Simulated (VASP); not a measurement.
# NF3 on the (0 0 1) face of WS2, part 5 of 5

Wanted: the adsorption energy and geometry of NF3 on the (0 0 1) face of WS2. The molecule starts over a top site, tilted. The start is a cell from a database of measured crystal structures.

VASP 6.6.1, plane waves and PAW; the level of theory is named at each step.

So far. Step 4 (The free molecule): Energy at zero smearing: -15.06906 eV. Step 5 (Relaxing the adsorbed molecule): The run ended after 53 ionic steps, 1.624 eV below its first step, once the forces on the free atoms met EDIFFG = -0.03.

### 6. Potential and states with the molecule

Level of this step: RPBE with D3(BJ), no spin polarisation; plane waves and PAW (S, W, F, N) (VASP).

A static run like the clean slab's shows how the vacuum level shifts, by charge transfer, by any dipole of the adsorbate and by the slab's own rearrangement.

Contents of INCAR:

```
SYSTEM = W4S8NF3
PREC = Normal
ENCUT = 400
EDIFF = 1E-06
NELM = 120
ISMEAR = 0
SIGMA = 0.05
LREAL = Auto
ALGO = Fast
GGA = RP
IVDW = 12
LORBIT = 11
LWAVE = .FALSE.
LCHARG = .TRUE.
NCORE = 4
IDIPOL = 3
LDIPOL = .TRUE.
DIPOL = 0.5 0.5 0.474
LVHAR = .TRUE.
LVACPOTAV = .TRUE.
NEDOS = 1500
```

Contents of POSCAR:

```
W4S8NF3
1.0
    6.3160015371      0.0000000000      0.0000000000
   -3.1580007687      5.4698177815      0.0000000000
    0.0000000000      0.0000000000     22.8267553070
S W F N
8 4 3 1
Direct
    0.6666666700      0.3333333300      0.3478374300
    0.6666666700      0.8333333300      0.3478374300
    0.1666666700      0.3333333300      0.3478374300
    0.1666666700      0.8333333300      0.3478374300
    0.6666166410      0.3331632361      0.4832138791
    0.6666118904      0.8333139688      0.4832201223
    0.1663588317      0.3331394397      0.4832155678
    0.1665863658      0.8332774318      0.4829776558
    0.3333245202      0.1668329345      0.4154926016
    0.3332807345      0.6664563177      0.4154820477
    0.8332641733      0.1666288744      0.4155177536
    0.8331923697      0.6665214874      0.4154748260
    0.0093825965      0.5416314219      0.6686940463
    0.9133887515      0.8320876130      0.6689838112
    0.2663914809      0.9045991264      0.6326944837
    0.0141590095      0.7248891383      0.6318405780
```

Contents of KPOINTS:

```
Automatic mesh
0
Gamma
3 3 1
0 0 0
```

The projector-augmented-wave data sets are S, W, F and N (PBE family, release 64).

Launch:

```sh
> mpirun -np 4 vasp_std
```

The program printed:

```text
[... set-up lines as in an earlier step ...]
 entering main loop
       N       E                     dE             d eps       ncg     rms          rms(c)
DAV:   1     0.823592508864E+03    0.82359E+03   -0.33030E+04   596   0.108E+03
DAV:   2     0.122698133781E+02   -0.81132E+03   -0.78971E+03   880   0.267E+02
DAV:   3    -0.108477255512E+03   -0.12075E+03   -0.12016E+03   660   0.118E+02
DAV:   4    -0.112031120101E+03   -0.35539E+01   -0.35371E+01   760   0.219E+01
DAV:   5    -0.112154782114E+03   -0.12366E+00   -0.12355E+00   864   0.367E+00    0.584E+01
RMM:   6    -0.105245151001E+03    0.69096E+01   -0.29191E+01   650   0.162E+01    0.238E+01
RMM:   7    -0.104794747932E+03    0.45040E+00   -0.67143E+00   675   0.895E+00    0.126E+01
RMM:   8    -0.104818266272E+03   -0.23518E-01   -0.28192E+00   686   0.541E+00    0.245E+00
RMM:   9    -0.104757385376E+03    0.60881E-01   -0.44468E-01   702   0.287E+00    0.133E+00
RMM:  10    -0.104746549977E+03    0.10835E-01   -0.20945E-01   738   0.141E+00    0.113E+00
RMM:  11    -0.104740231650E+03    0.63183E-02   -0.58085E-02   779   0.739E-01    0.754E-01
RMM:  12    -0.104740812089E+03   -0.58044E-03   -0.26445E-02   779   0.400E-01    0.467E-01
RMM:  13    -0.104739499978E+03    0.13121E-02   -0.39844E-03   820   0.178E-01    0.233E-01
RMM:  14    -0.104739039671E+03    0.46031E-03   -0.19295E-03   773   0.109E-01    0.175E-01
RMM:  15    -0.104738797018E+03    0.24265E-03   -0.39185E-04   707   0.663E-02    0.684E-02
RMM:  16    -0.104738846952E+03   -0.49934E-04   -0.45490E-04   734   0.578E-02    0.706E-02
RMM:  17    -0.104739036093E+03   -0.18914E-03   -0.13833E-04   755   0.353E-02    0.415E-02
RMM:  18    -0.104739213333E+03   -0.17724E-03   -0.28867E-04   750   0.413E-02    0.200E-02
RMM:  19    -0.104739249768E+03   -0.36435E-04   -0.37002E-05   802   0.173E-02    0.219E-02
RMM:  20    -0.104739309373E+03   -0.59606E-04   -0.99505E-06   627   0.903E-03    0.124E-02
RMM:  21    -0.104739394165E+03   -0.84792E-04   -0.36790E-05   680   0.139E-02    0.916E-03
RMM:  22    -0.104739408225E+03   -0.14060E-04   -0.37607E-06   483   0.578E-03    0.479E-03
RMM:  23    -0.104739433660E+03   -0.25434E-04   -0.48534E-06   501   0.579E-03    0.342E-03
RMM:  24    -0.104739444629E+03   -0.10969E-04   -0.13874E-06   437   0.371E-03    0.234E-03
RMM:  25    -0.104739448005E+03   -0.33760E-05   -0.44760E-07   405   0.224E-03    0.994E-04
RMM:  26    -0.104739450028E+03   -0.20233E-05   -0.27569E-07   365   0.170E-03    0.440E-04
RMM:  27    -0.104739450965E+03   -0.93705E-06   -0.16208E-07   351   0.140E-03
 [... a notice as in an earlier step ...]

   1 F= -.12863707E+03 E0= -.12863707E+03  d E =-.142912E-10
```

Run time: 24 s. Hardware: 4 MPI ranks of Intel Xeon 6975P-C (Granite Rapids), shared host; peak memory 0.81 GiB.

OUTCAR, selected parts (step 6):

```text
   NELECT =      98.0000    total number of electrons

 dipolmoment           0.000000      0.000000      0.047139 electrons x Angstroem

 E-fermi :  -2.0255

 k-point     1 :       0.0000    0.0000    0.0000
  band No.  band energies     occupation
    ...
     45      -3.5397      2.00000
     46      -3.1921      2.00000
     47      -3.1916      2.00000
     48      -3.1870      2.00000
     49      -2.2494      2.00000
     50       0.6607      0.00000
     51       0.6667      0.00000
     52       0.7199      0.00000
     53       0.7208      0.00000
     54       0.8861      0.00000
    ...

 Edisp (eV)  -23.89762

  Total     -22.11956   -22.11226    -4.07610    -0.05902    -0.11243    -0.14283
  in kB     -44.93946   -44.92463    -8.28124    -0.11991    -0.22842    -0.29019
  external pressure =      -32.72 kB  Pullay stress =        0.00 kB

 POSITION                                       TOTAL-FORCE (eV/Angst)
 -----------------------------------------------------------------------------------
      3.15800      1.82327      7.94000        -0.000140     -0.007622     -0.009513
      1.57900      4.55818      7.94000        -0.002706     -0.000906     -0.005427
      0.00000      1.82327      7.94000        -0.010152     -0.007576     -0.011401
     -1.57900      4.55818      7.94000         0.000564      0.000357     -0.010525
      3.15822      1.82234     11.03020        -0.009452      0.010784     -0.001842
      1.57872      4.55808     11.03035         0.003767     -0.009035     -0.007977
     -0.00133      1.82221     11.03024         0.013168      0.011194      0.003236
     -1.57933      4.55788     11.02481         0.004707      0.004518     -0.008761
      1.57842      0.91255      9.48435         0.013455     -0.016727      0.008713
      0.00033      3.64539      9.48411         0.000112      0.020429      0.017895
      4.73668      0.91143      9.48492        -0.001534     -0.007785      0.003119
      3.15757      3.64575      9.48394        -0.006999      0.003639      0.025652
     -1.65121      2.96263     15.26412         0.003283     -0.011933     -0.014792
      3.14123      4.55137     15.27073        -0.013613      0.002007     -0.012265
     -1.17420      4.94799     14.44236         0.007251      0.008913      0.007807
     -2.19977      3.96501     14.42287        -0.001712     -0.000258      0.016081
 -----------------------------------------------------------------------------------
    total drift:                                0.000553      0.005846      0.127623

  FREE ENERGIE OF THE ION-ELECTRON SYSTEM (eV)
  ---------------------------------------------------
  free  energy   TOTEN  =      -128.6370681153 eV

  energy  without entropy=     -128.6370681153  energy(sigma->0) =     -128.63706812

 vacuum level on the upper side and lower side of the slab         3.614         3.363

[... 6 parts as in an earlier step ...]

[... 10 further parts left out ...]
```

This step gave:

| Quantity | Value |
| --- | --- |
| electronic cycles | 27 |
| Fermi energy | -2.026 eV |
| dipole moment | 0, 0, 0.04714 e·Å |
| vacuum levels | 3.614, 3.363 eV |
| ionisation potential | 5.863 eV |
| electron affinity | 4.026 eV |
| least direct gap on the k-mesh | 1.840 eV |

The density of states has structure finer than the step of the table below, so its rows give means over 1 eV, whole bins alone (the curve runs from -12.0 to 5.73 eV). Peaks (eV: height): total -9.8: 41.5, -5.9: 58.3, -3.5: 42.7, 2.7: 48.0; S p -4.6: 12.4, -3.5: 16.0, -1.9: 14.8, -1.3: 14.0; W s -6.6: 1.24, -6.1: 4.16, -6.0: 2.27, -4.6: 2.51; W p -4.6: 2.44, -2.8: 3.27, -1.9: 1.55, -1.3: 2.33; W d -3.5: 13.7, -0.6: 15.7, 2.7: 31.5, 2.9: 19.2.

Table of density of states by energy, zero at the valence-band top; means over each step; values in states/eV/cell:

```csv
energy (eV),total,S p,W s,W p,W d,F p,N p
-11,0,0,0,0,0,0,0
-10,3.98,2.9e-5,0,0,0,2.17,0.958
-9,0,0,0,0,0,0,0
-8,2.01,0.00158,4.5e-4,1.7e-4,6.5e-4,0.927,0.409
-7,0.689,0.207,0.118,0.0221,0.0744,1.8e-4,1.0e-5
-6,10.3,1.83,0.681,0.169,1.39,3.11,0.00933
-5,14.3,3.13,0.480,0.437,2.10,3.88,1.4e-4
-4,11.1,3.33,0.193,0.348,2.93,1.12,0.00349
-3,10.3,2.98,0.0931,0.425,2.50,0.982,0.362
-2,10.1,4.37,0.0114,0.451,2.39,0.00459,0.00167
-1,9.34,2.75,0.0636,0.519,3.46,0.00281,0.00111
0,2.02,0.297,0.0286,0.0118,1.23,8.2e-4,3.5e-4
1,0,0,0,0,0,0,0
2,2.46,0.434,0.0532,0.0253,1.20,0.00310,0.00110
3,12.7,2.22,0.0534,0.146,7.19,0.0195,0.0123
4,2.89,0.394,0.0203,0.0355,1.44,0.00864,0.00889
5,0,0,0,0,0,0,0
```

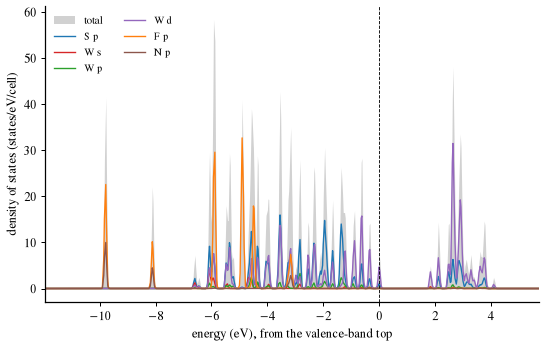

Density of states, plotted against energy.

The planar average of the electrostatic potential oscillates, so the rows of the table below give means over windows of 1 Å about each position, cut where the curve ends. Its maxima inside the range that stand out by 2 % of the span (Å: eV): 8.8: -6.34, 10.2: -6.38, 13.1: 5.21. Its minima: 7.9: -14.9, 9.5: -10.1, 11.0: -14.9, 14.5: 0.499.

Zero at the Fermi level. The planar average of the electrostatic potential by height; means over each step:

```csv
height (Å),planar average of the electrostatic potential (eV)
0,5.40
1,5.40
2,5.40
3,5.40
4,5.40
5,5.39
6,5.22
7,1.34
8,-12.2
9,-8.19
10,-8.13
11,-12.2
12,1.70
13,5.12
14,2.85
15,0.910
16,4.62
17,5.63
18,5.64
19,5.65
20,5.65
21,5.65
22,5.57
```

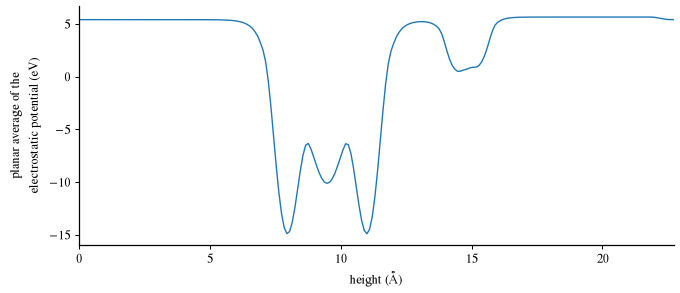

Planar average of the electrostatic potential, plotted against height.

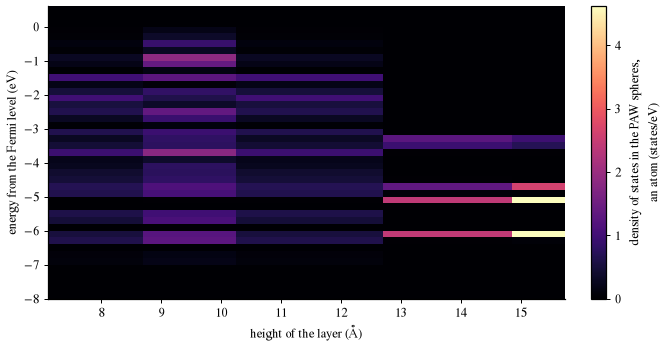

Density of states in the PAW spheres, an atom over height of the layer and energy from the Fermi level.

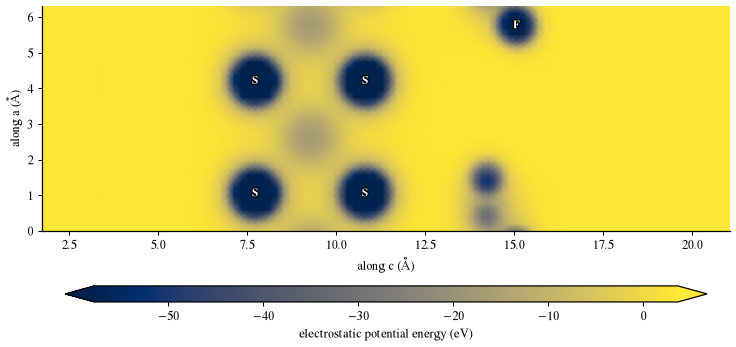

Electrostatic potential energy in the ca plane at fractional y = 0.832, with atoms of S and F within 0.2 Å of it. With pseudopotentials it is smooth inside the atoms' cores, unlike the true potential. The far vacuum is left out of the map.

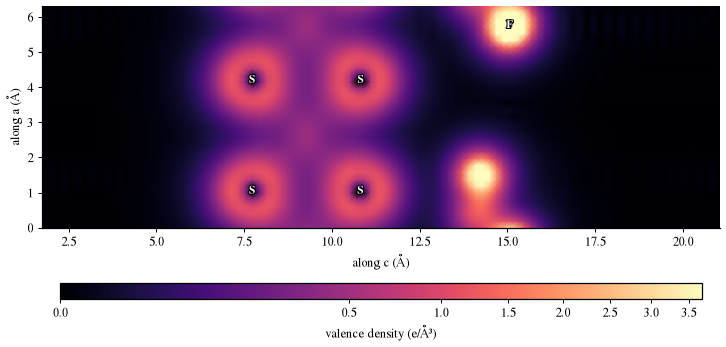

Valence density in the ca plane at fractional y = 0.832, with atoms of S and F within 0.2 Å of it. It is the smooth field of the valence electrons, not physical close to the nuclei. The colour scale is stretched toward low values. The far vacuum is left out of the map.

The map of layer states is cut here 0.5 eV above the Fermi level, so it leaves out the states above that.

At the end the adsorbate's closest contact with the slab is F-S at 3.46 Å, 0.56 Å to the side of the slab's atom, and its lowest atom lies 3.39 Å above the highest atom of the slab.

The vacuum levels are read from the flat parts of the potential; the two faces differ by 0.25 eV, the step that the slab's dipole of 0.047 e·Å makes.

VASP counts the dipole in electrons times Å, so a positive number points the physical dipole along −c.

The program found no field-free point at its default tolerance, but its printed level agrees with the flat part of the planar average.

### 7. Putting the energies together

This step: slab, RPBE + D3(BJ); plane waves and PAW (VASP 6.6.1).

This step runs nothing: it gathers the runs above.

This step gave:

```
adsorption energy                  : -0.1344 eV
shortest molecule-surface distance : 3.464 Å
nearest pair                       : F-S
```

Adsorption energy = -128.637 eV (slab with the molecule) less -113.434 eV (clean slab) less -15.069 eV (free molecule), all at zero smearing; the cell's area is 34.5 Å².

### 8. Summary of results

* adsorption energy: -0.134 eV
* shortest molecule-surface distance: 3.46 Å
* nearest pair: F-S

In words: NF3 binds by 0.13 eV, with F-S at 3.46 Å as the closest contact. At the end the adsorbate's closest contact with the slab is F-S at 3.46 Å, 0.56 Å to the side of the slab's atom, and its lowest atom lies 3.39 Å above the highest atom of the slab. The most stretched bond, F-N, goes from 1.42 Å in the free molecule to 1.42 Å, so the molecule stays whole. The closest contact is 2.14 times the sum of the covalent radii, too long for a chemical bond. All runs with the molecule are without spin. The energy includes any attraction or repulsion between the molecule and its images. The energy holds no zero-point or thermal part and belongs to this coverage, this thin slab and the geometry reached, which no test shows to be a minimum. Spin-orbit coupling is left out, which matters for the heavy elements here. The cell in the plane was kept as given and was not relaxed here. The slab is a single thin layer, with no crystal below it.

[Lines on the potential files, build, host, timing and source positions are cut from VASP's logs without a mark.]

[Logs are printed without paths, hosts, clocks, repeated set-up lines and the standing remarks that a program may print on its own settings, such as how far it seeks lower states.]

[Hosts, paths, dates, database ids (printed as entryN), source tags and the programs' standing remarks are cut or masked in the printed files.]

[Runs that stopped without an error message from VASP are left out.]

[In band tables of VASP the shares of atoms and orbitals are scaled to a sum of 1 inside the atoms' spheres.]
